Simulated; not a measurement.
Geometry relaxation of Ru$_{15}$Pt (part 1 of 2)

The run: geometry relaxation of Ru$_{15}$Pt (slab, 16 atoms in the cell). Method and program: DFT PBE, scalar-relativistic, plane waves, PAW, no spin polarisation.

The structure derives from an entry of the Crystallography Open Database. The input holds or restrains some coordinates. Forces given for the steps count only the free coordinates. It belongs to a series of runs on one base structure; here: Pt in place of Ru, atoms relaxed. Figures and captions count atoms from 1; the log counts them from 0 in places.

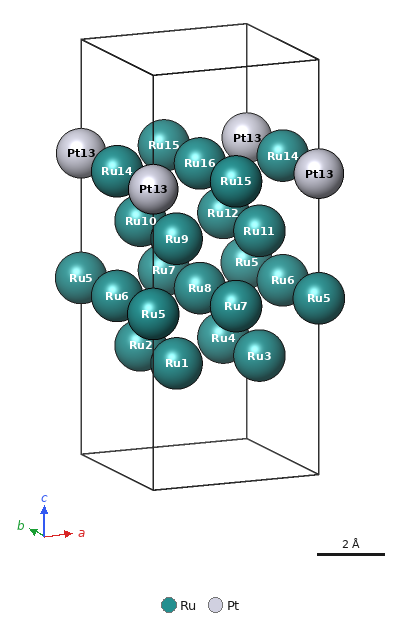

The starting structure (spheres-only view of the cell of the calculation, with the vacuum cut short, seen slightly off an axis; atoms are numbered from 1 in the order of the input). An atom can appear more than once, as a periodic image.

Input:
```yaml
crystal:
  lattice:
    - [5.41643794, 0.0, 0.0]
    - [0.0, 5.41643794, 0.0]
    - [0.0, 0.0, 23.7450001716]
  atoms:
    - { symbol: Ru, position: [0.25, 0.25, 0.3790271609] }
    - { symbol: Ru, position: [0.25, 0.75, 0.3790271609] }
    - { symbol: Ru, position: [0.75, 0.25, 0.3790271609] }
    - { symbol: Ru, position: [0.75, 0.75, 0.3790271609] }
    - { symbol: Ru, position: [0.0, 0.0, 0.4596757203] }
    - { symbol: Ru, position: [0.0, 0.5, 0.4596757203] }
    - { symbol: Ru, position: [0.5, 0.0, 0.4596757203] }
    - { symbol: Ru, position: [0.5, 0.5, 0.4596757203] }
    - { symbol: Ru, position: [0.25, 0.25, 0.5403242797] }
    - { symbol: Ru, position: [0.25, 0.75, 0.5403242797] }
    - { symbol: Ru, position: [0.75, 0.25, 0.5403242797] }
    - { symbol: Ru, position: [0.75, 0.75, 0.5403242797] }
    - { symbol: Pt, position: [0.0, 0.0, 0.6209728391] }
    - { symbol: Ru, position: [0.0, 0.5, 0.6209728391] }
    - { symbol: Ru, position: [0.5, 0.0, 0.6209728391] }
    - { symbol: Ru, position: [0.5, 0.5, 0.6209728391] }
basis:
  ecutwfc: 420.0
  fft_grid_basis: typed
kpoints:
  mp_grid: { grid: [5, 5, 1] }
hamiltonian:
  xc: pbe
  pseudopotentials: { kind: paw }
scf:
  occupations: { method: gaussian, width: 0.1 }
output:
  forces: true
  eigenvalues: true
efield:
  axis: 3
  dipole_correction: true
  ramp_width: 0.04
relax:
  adjacent_minimum: "off"
  f_tol: 0.04
  max_steps: 40
  constraints: [{ sites: [0, 1, 2, 3, 4, 5, 6, 7] }]
```

Run on 4 threads of Arm Neoverse V2, 24 GiB of memory available, shared host.

Launch command:
```bash
dft run input.yaml --threads 4 --pin off --max-ram 8847MiB --backend cpu --events-out ev --progress --plain --runs-dir out
```

Output:
```
Engine: dft, aarch64-unknown-linux-gnu
Pseudopotentials: kind: paw
Pseudopotential: Ru, paw, valence charge 16, recommended cutoff 420 eV (normal), Ru.paw
Pseudopotential: Pt, paw, valence charge 18, recommended cutoff 420 eV (normal), Pt.paw
Functional definition: PBE
  parameter kappa = 0.804
  parameter beta = 0.06672455060314922
  exchange = pbe_x(kappa = kappa, mu = beta*pi^2/3)
  correlation = pbe_c(beta = beta)
Crystal: 16 atoms, lattice volume = 696.626 Å³
Basis set: ecut = 420 eV, 13595 PW (Γ), exchange–correlation on 80×80×320 points (8 copies of the dense FFT grid, shifted against one another)
Bands: 155, of which v1, the nominal top of the filled ones, is band 129 counted from 1 (128 counted from 0)
Symmetry: 8 space group operations
Space group: P4mm (ITA 99), of the structure as read, at distance tolerance 8.9e-5 Å
k-points: 6 of 25
Non-local potential: Ru, projectors of the file, l = 0: 3, l = 1: 2, l = 2: 2, l = 3: 1
Non-local potential: Pt, projectors of the file, l = 0: 3, l = 1: 2, l = 2: 2, l = 3: 1
PAW form: soft (Blöchl's): semilocal exchange-correlation on the pseudo side does not see the compensation charge
PAW one-centre angular grid: Ru, 590 points (default); XC on 64 Gauss nodes
PAW one-centre angular grid: Pt, 590 points (default); XC on 64 Gauss nodes
Initial density: superposition of atomic densities (neutral atoms: chi_scale 0, normalization atom), corrected by the library's trained network
Initial wavefunctions: pseudopotential atomic-orbital guess
Functional: x = pbe(κ = 0.804, μ = 0.2195149727645171), c = pbe(β = 0.06672455060314922)
SCF iter   1: F=—  HF=-100690.911521 eV  |F-HF|=—  |Δ(HF+E_count)|=         —  Δρ=6.66e-3  dr2=6.73e-1  ethr=1.77e-3  p=-0.022 e·Å  D=-5.66e-3 V/Å  ΔV_dip=0.13 eV  dr2_dipole=5.04e-2  V_vac-E_F(+/−)=4.73/4.59 eV  ⟨swp⟩=7.3  Hψ=3912  notcnv=0
efield: sawtooth ramp at fractional position 0.9800 (placed from the atoms, in the widest stretch of the axis that holds none; the zero of the levels goes with the place), width 0.0400; the density the first Hamiltonian is built on has a dipole p = -0.022 e·Å; the dipole correction subtracts the counter field D = -5.66e-3 V/Å, which shifts the + side's vacuum level by +0.13 eV against the − side's; the planar-averaged density in the ramp window peaks in size at 4.7e-6 e/Å³
preconditioner: auto → LDOS  [metal: Δε(μ)=0.032 eV  Ē_g=4.057 eV  σ=0.100 eV  W_gap=0.18  n_scr=128 (ndim 8)  ℏωp=16.0 eV  f_vac=0.604  D(μ)=23.32/eV (n_scr^D=166)  β→1.0]
SCF iter   2: F=—  HF=-100690.904775 eV  |F-HF|=—  |Δ(HF+E_count)|=   6.75e-3  Δρ=2.95e-3  dr2=6.59e-2  ethr=2.61e-4  p=-0.016 e·Å  D=-4.13e-3 V/Å  ΔV_dip=0.10 eV  dr2_dipole=9.89e-4  V_vac-E_F(+/−)=5.01/4.91 eV  ⟨swp⟩=2.2  Hψ=1500  notcnv=0  defer=13
SCF iter   3: F=—  HF=-100690.901746 eV  |F-HF|=—  |Δ(HF+E_count)|=   3.03e-3  Δρ=1.33e-3  dr2=1.52e-2  ethr=2.55e-5  p=-0.013 e·Å  D=-3.38e-3 V/Å  ΔV_dip=0.08 eV  dr2_dipole=9.35e-5  V_vac-E_F(+/−)=4.98/4.90 eV  ⟨swp⟩=2.3  Hψ=1593  notcnv=0  defer=13
SCF iter   4: F=—  HF=-100690.899104 eV  |F-HF|=—  |Δ(HF+E_count)|=   2.64e-3  Δρ=2.46e-4  dr2=7.08e-4  ethr=5.88e-6  p=-0.013 e·Å  D=-3.34e-3 V/Å  ΔV_dip=0.08 eV  dr2_dipole=3.21e-6  V_vac-E_F(+/−)=5.01/4.93 eV  ⟨swp⟩=2.0  Hψ=1295  notcnv=0  defer=12
SCF iter   5: F=—  HF=-100690.899134 eV  |F-HF|=—  |Δ(HF+E_count)|=   2.96e-5  Δρ=9.14e-5  dr2=1.38e-4  ethr=2.74e-7  p=-0.012 e·Å  D=-3.21e-3 V/Å  ΔV_dip=0.08 eV  dr2_dipole=7.39e-8  V_vac-E_F(+/−)=5.01/4.94 eV  ⟨swp⟩=3.0  Hψ=1543  notcnv=0  defer=12
SCF iter   6: F=-100690.899140 eV  HF=-100690.899139 eV  |F-HF|=8.50e-8  |Δ(HF+E_count)|=   5.49e-6  Δρ=2.67e-5  dr2=1.09e-5  ethr=1.55e-8  p=-0.012 e·Å  D=-3.12e-3 V/Å  ΔV_dip=0.07 eV  dr2_dipole=5.66e-8  V_vac-E_F(+/−)=5.02/4.94 eV  ⟨swp⟩=12.0  Hψ=4529  notcnv=0
SCF 1 converged in 6 iterations: F = -100690.899140 eV  dr2 = 1.09e-5
  greatest PAW one-centre occupation: 1.000 electrons in one spin orbital (limit 2), on the Pt atom at site 12 (counted from 0), in its partial waves of l = 0
relax step   1: F+E_penalty+E_count = -100690.89913957 eV  Δ(F+E_penalty+E_count) = +0.000e0 eV  max|allowed force component| = 1.351e0 eV/Å  Δτ_max = 0.0000 Å  (6 SCF iters, dr2 threshold 4.00e-5 eV, accepted)
Initial density: handed on by an earlier stage of this run
Initial wavefunctions: those handed on with the density
iter 1 solved again at ethr=1.35e-3 eV; its pass at ethr=3.10e-3 eV (dr2=3.48e0 eV) is discarded
SCF iter   1: F=—  HF=-100691.256089 eV  |F-HF|=—  |Δ(HF+E_count)|=         —  Δρ=1.07e-2  dr2=2.94e0  ethr=1.35e-3  p=-0.012 e·Å  D=-3.12e-3 V/Å  ΔV_dip=0.07 eV  dr2_dipole=4.54e-1  V_vac-E_F(+/−)=5.01/4.93 eV  ⟨swp⟩=1.2  Hψ=2903  notcnv=0  defer=70
efield: sawtooth ramp at fractional position 0.9800 (handed on by an earlier solve), width 0.0400; the density the first Hamiltonian is built on has a dipole p = -0.012 e·Å; the dipole correction subtracts the counter field D = -3.12e-3 V/Å, which shifts the + side's vacuum level by +0.07 eV against the − side's; the planar-averaged density in the ramp window peaks in size at 6.5e-7 e/Å³
preconditioner: auto → LDOS  [metal: Δε(μ)=0.022 eV  Ē_g=4.198 eV  σ=0.100 eV  W_gap=0.13  n_scr=128 (ndim 8)  ℏωp=16.0 eV  f_vac=0.610  D(μ)=25.65/eV (n_scr^D=182)  β→1.0]
SCF iter   2: F=—  HF=-100691.167667 eV  |F-HF|=—  |Δ(HF+E_count)|=   8.84e-2  Δρ=4.98e-3  dr2=1.94e-1  ethr=1.14e-3  p=-0.023 e·Å  D=-6.06e-3 V/Å  ΔV_dip=0.14 eV  dr2_dipole=1.18e-2  V_vac-E_F(+/−)=5.09/4.94 eV  ⟨swp⟩=2.2  Hψ=1155  notcnv=0  defer=72
SCF iter   3: F=—  HF=-100691.154234 eV  |F-HF|=—  |Δ(HF+E_count)|=   1.34e-2  Δρ=3.20e-3  dr2=8.44e-2  ethr=7.53e-5  p=-0.014 e·Å  D=-3.73e-3 V/Å  ΔV_dip=0.09 eV  dr2_dipole=3.47e-5  V_vac-E_F(+/−)=5.03/4.94 eV  ⟨swp⟩=3.0  Hψ=2004  notcnv=0  defer=72
SCF iter   4: F=—  HF=-100691.134960 eV  |F-HF|=—  |Δ(HF+E_count)|=   1.93e-2  Δρ=8.90e-4  dr2=5.52e-3  ethr=3.27e-5  p=-0.018 e·Å  D=-4.67e-3 V/Å  ΔV_dip=0.11 eV  dr2_dipole=1.09e-4  V_vac-E_F(+/−)=5.05/4.94 eV  ⟨swp⟩=2.0  Hψ=1316  notcnv=0  defer=80
SCF iter   5: F=—  HF=-100691.134236 eV  |F-HF|=—  |Δ(HF+E_count)|=   7.24e-4  Δρ=2.22e-4  dr2=6.11e-4  ethr=2.14e-6  p=-0.020 e·Å  D=-5.07e-3 V/Å  ΔV_dip=0.12 eV  dr2_dipole=1.12e-7  V_vac-E_F(+/−)=5.06/4.94 eV  ⟨swp⟩=2.0  Hψ=1453  notcnv=0  defer=80
SCF iter   6: F=—  HF=-100691.134454 eV  |F-HF|=—  |Δ(HF+E_count)|=   2.18e-4  Δρ=6.85e-5  dr2=5.20e-5  ethr=2.37e-7  p=-0.020 e·Å  D=-5.21e-3 V/Å  ΔV_dip=0.12 eV  dr2_dipole=4.01e-7  V_vac-E_F(+/−)=5.07/4.94 eV  ⟨swp⟩=2.2  Hψ=1309  notcnv=0  defer=80
SCF iter   7: F=-100691.134483 eV  HF=-100691.134479 eV  |F-HF|=4.13e-6  |Δ(HF+E_count)|=   2.50e-5  Δρ=1.78e-5  dr2=3.32e-6  ethr=2.01e-8  p=-0.020 e·Å  D=-5.31e-3 V/Å  ΔV_dip=0.13 eV  dr2_dipole=3.02e-8  V_vac-E_F(+/−)=5.07/4.94 eV  ⟨swp⟩=14.8  Hψ=4284  notcnv=0
SCF 2 converged in 7 iterations: F = -100691.134483 eV  dr2 = 3.32e-6
relax step   2: F+E_penalty+E_count = -100691.13448320 eV  Δ(F+E_penalty+E_count) = -2.353e-1 eV  max|allowed force component| = 5.656e-1 eV/Å  Δτ_max = 0.1949 Å  (7 SCF iters, dr2 threshold 1.00e-4 eV, accepted)
SCF iter   1: F=—  HF=-100691.163426 eV  |F-HF|=—  |Δ(HF+E_count)|=         —  Δρ=2.55e-3  dr2=1.80e-1  ethr=6.56e-4  p=-0.020 e·Å  D=-5.31e-3 V/Å  ΔV_dip=0.13 eV  dr2_dipole=2.66e-2  V_vac-E_F(+/−)=5.07/4.95 eV  ⟨swp⟩=2.0  Hψ=1298  notcnv=0  defer=75
efield: sawtooth ramp at fractional position 0.9800 (handed on by an earlier solve), width 0.0400; the density the first Hamiltonian is built on has a dipole p = -0.020 e·Å; the dipole correction subtracts the counter field D = -5.31e-3 V/Å, which shifts the + side's vacuum level by +0.13 eV against the − side's; the planar-averaged density in the ramp window peaks in size at 8.6e-7 e/Å³
preconditioner: auto → LDOS  [metal: Δε(μ)=0.033 eV  Ē_g=4.160 eV  σ=0.100 eV  W_gap=0.19  n_scr=128 (ndim 8)  ℏωp=16.0 eV  f_vac=0.608  D(μ)=27.31/eV (n_scr^D=232)  β→1.0]
SCF iter   2: F=—  HF=-100691.158587 eV  |F-HF|=—  |Δ(HF+E_count)|=   4.84e-3  Δρ=1.03e-3  dr2=1.03e-2  ethr=6.97e-5  p=-0.018 e·Å  D=-4.57e-3 V/Å  ΔV_dip=0.11 eV  dr2_dipole=1.17e-3  V_vac-E_F(+/−)=5.05/4.94 eV  ⟨swp⟩=1.3  Hψ=1103  notcnv=0  defer=79
SCF iter   3: F=—  HF=-100691.157801 eV  |F-HF|=—  |Δ(HF+E_count)|=   7.86e-4  Δρ=8.48e-4  dr2=4.82e-3  ethr=4.00e-6  p=-0.020 e·Å  D=-5.16e-3 V/Å  ΔV_dip=0.12 eV  dr2_dipole=1.63e-5  V_vac-E_F(+/−)=5.07/4.94 eV  ⟨swp⟩=3.0  Hψ=1943  notcnv=0  defer=79
SCF iter   4: F=—  HF=-100691.156619 eV  |F-HF|=—  |Δ(HF+E_count)|=   1.18e-3  Δρ=8.56e-5  dr2=8.08e-5  ethr=1.87e-6  p=-0.019 e·Å  D=-4.88e-3 V/Å  ΔV_dip=0.12 eV  dr2_dipole=3.33e-7  V_vac-E_F(+/−)=5.06/4.94 eV  ⟨swp⟩=2.0  Hψ=1438  notcnv=0  defer=79
SCF iter   5: F=-100691.156689 eV  HF=-100691.156665 eV  |F-HF|=2.32e-5  |Δ(HF+E_count)|=   4.67e-5  Δρ=3.66e-5  dr2=1.12e-5  ethr=7.75e-9  p=-0.019 e·Å  D=-4.85e-3 V/Å  ΔV_dip=0.12 eV  dr2_dipole=1.97e-8  V_vac-E_F(+/−)=5.06/4.94 eV  ⟨swp⟩=14.5  Hψ=4997  notcnv=0
SCF 3 converged in 5 iterations: F = -100691.156689 eV  dr2 = 1.12e-5
relax step   3: F+E_penalty+E_count = -100691.15668873 eV  Δ(F+E_penalty+E_count) = -2.221e-2 eV  max|allowed force component| = 4.627e-2 eV/Å  Δτ_max = 0.0524 Å  (5 SCF iters, dr2 threshold 2.00e-5 eV, accepted)
SCF iter   1: F=—  HF=-100691.158364 eV  |F-HF|=—  |Δ(HF+E_count)|=         —  Δρ=3.10e-4  dr2=9.45e-4  ethr=1.72e-5  p=-0.019 e·Å  D=-4.85e-3 V/Å  ΔV_dip=0.12 eV  dr2_dipole=5.91e-5  V_vac-E_F(+/−)=5.06/4.94 eV  ⟨swp⟩=2.0  Hψ=1389  notcnv=0  defer=16
efield: sawtooth ramp at fractional position 0.9800 (handed on by an earlier solve), width 0.0400; the density the first Hamiltonian is built on has a dipole p = -0.019 e·Å; the dipole correction subtracts the counter field D = -4.85e-3 V/Å, which shifts the + side's vacuum level by +0.12 eV against the − side's; the planar-averaged density in the ramp window peaks in size at 9.2e-7 e/Å³
preconditioner: auto → LDOS  [metal: Δε(μ)=0.039 eV  Ē_g=4.159 eV  σ=0.100 eV  W_gap=0.21  n_scr=128 (ndim 8)  ℏωp=16.0 eV  f_vac=0.608  D(μ)=26.74/eV (n_scr^D=206)  β→1.0]
SCF iter   2: F=—  HF=-100691.158308 eV  |F-HF|=—  |Δ(HF+E_count)|=   5.65e-5  Δρ=1.66e-4  dr2=3.14e-4  ethr=3.66e-7  p=-0.018 e·Å  D=-4.76e-3 V/Å  ΔV_dip=0.11 eV  dr2_dipole=1.17e-5  V_vac-E_F(+/−)=5.06/4.95 eV  ⟨swp⟩=2.7  Hψ=1811  notcnv=0  defer=17
SCF iter   3: F=—  HF=-100691.158292 eV  |F-HF|=—  |Δ(HF+E_count)|=   1.57e-5  Δρ=5.67e-5  dr2=4.63e-5  ethr=1.22e-7  p=-0.018 e·Å  D=-4.67e-3 V/Å  ΔV_dip=0.11 eV  dr2_dipole=2.40e-7  V_vac-E_F(+/−)=5.06/4.95 eV  ⟨swp⟩=3.0  Hψ=1737  notcnv=0  defer=17
SCF iter   4: F=—  HF=-100691.157592 eV  |F-HF|=—  |Δ(HF+E_count)|=   7.01e-4  Δρ=1.89e-5  dr2=2.57e-6  ethr=1.79e-8  p=-0.018 e·Å  D=-4.65e-3 V/Å  ΔV_dip=0.11 eV  dr2_dipole=1.76e-8  V_vac-E_F(+/−)=5.06/4.95 eV  ⟨swp⟩=3.0  Hψ=1676  notcnv=0  defer=17
SCF iter   5: F=—  HF=-100691.157593 eV  |F-HF|=—  |Δ(HF+E_count)|=   1.12e-6  Δρ=5.62e-6  dr2=2.84e-7  ethr=9.97e-10  p=-0.018 e·Å  D=-4.63e-3 V/Å  ΔV_dip=0.11 eV  dr2_dipole=7.06e-9  V_vac-E_F(+/−)=5.06/4.95 eV  ⟨swp⟩=2.8  Hψ=1743  notcnv=0  defer=17
SCF iter   6: F=-100691.157594 eV  HF=-100691.157594 eV  |F-HF|=9.75e-8  |Δ(HF+E_count)|=   9.86e-7  Δρ=2.17e-6  dr2=5.00e-8  ethr=3.88e-11  p=-0.018 e·Å  D=-4.62e-3 V/Å  ΔV_dip=0.11 eV  dr2_dipole=1.48e-10  V_vac-E_F(+/−)=5.06/4.95 eV  ⟨swp⟩=12.2  Hψ=4125  notcnv=0
SCF 4 converged in 6 iterations: F = -100691.157594 eV  dr2 = 5.00e-8
relax step   4: F+E_penalty+E_count = -100691.15759375 eV  Δ(F+E_penalty+E_count) = -9.050e-4 eV  max|allowed force component| = 2.839e-2 eV/Å  Δτ_max = 0.0071 Å  (6 SCF iters, accepted)
```

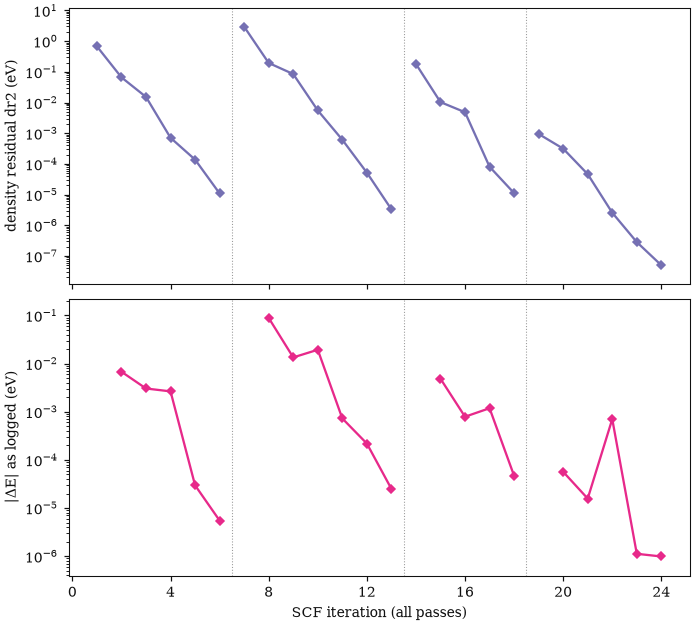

Convergence of the self-consistent field: density residual dr2 and size of the energy change against the SCF iteration. The dotted lines part the SCF passes of the relaxation: geometry steps, rejected trials and re-solves on a re-selected basis. The passes take 6, 7, 5 and 6 iterations.

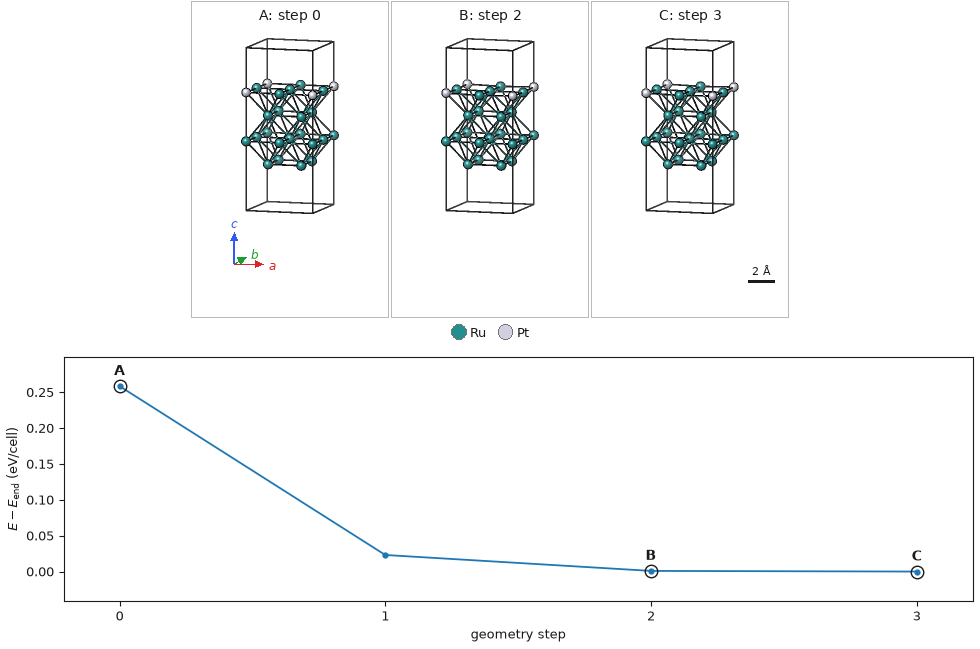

Frames of the restrained relaxation (ball-and-stick view of the cell of the calculation, with the vacuum cut short, seen slightly off an axis) above the curves, on which the letters mark them (the first geometry is step 0 here and step 1 in the log).

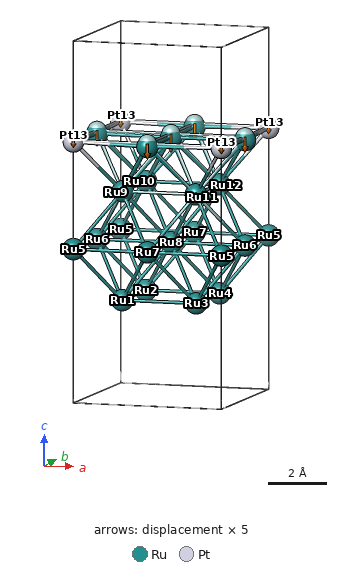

Start (faint) and end (solid) with the displacements as orange arrows, magnified 5 times (ball-and-stick view of the cell of the calculation, with the vacuum cut short, seen slightly off an axis). After 3 geometry steps the energy has fallen by 0.258 eV per cell of the calculation. The largest force component goes from 1.4 to 0.028 eV/Å. The largest move is that of Ru16, 0.14 Å. By element the largest moves are Ru 0.14 Å, Pt 0.06 Å. The cell doesn't change. Distances before and after: Ru10–Ru16 2.708 → 2.593 Å, Ru10–Ru14 2.708 → 2.625 Å, Ru10–Ru12 2.708 → 2.677 Å, Ru10–Pt13 2.708 → 2.683 Å. (Atoms are counted from 1 in the order of the input.)

```
SCF converged after 6 iterations
Free energy (F): -100691.157594 eV
Harris-Foulkes:  -100691.157594 eV  (|F-HF|=9.75e-8)
Internal energy: -100691.023754 eV  (E = F + TS)
E sigma→0 (E₀):  -100691.090674 eV
Entropy (-TS):   -0.133839 eV (-8.365 meV/atom)
Fermi energy:    3.992673 eV
Dipole field:    D = -0.004626 V/Å  (p = -0.017810 e·Å, saw-weighted, corrected)
Work function:   Φ+ = 5.0552 eV   Φ− = 4.9454 eV
Levels:          The Fermi level and band energies are counted from a zero that moves with the ramp; work functions are not
--- Per-component energies (eV) ---
  E_band       = -5869.306390
  E_kinetic    = 8327.659005
  E_local      = -404848.640067  (includes V_loc(G=0)·N_el)
  E_nonlocal   = 5359.331325
  E_hartree    = 196389.298831
  E_xc         = -3100.479797
  E_vxc        = -3864.109777  (∫ρ·V_xc dr)
  E_paw        = -61369.910624  (= ΣΔE_a)
  E_vpaw       = -3622.115856  (= ΣTr[D̂ρ^β])
  E_aug_tail   = -0.002595  (compensation charges beyond the density's cutoff)
  E_efield     = 0.000041  (sawtooth field / dipole correction)
  E_vefield    = -0.005154  (∫n·V_field dr)
  E_ewald      = 158551.720126
  E_smearing   = -0.133839  (= −TS)
  E_closure    = 0.000000  (closes the sum)
  Σ components = -100691.157594   (vs F -100691.157594, Δ=0.00e0)
```

Run time: the PBE relaxation behind this (16 atoms in its input) took 79 s (wall time) on 4 threads of Arm Neoverse V2. The machine was shared, so the time is rough. The program was a development build.
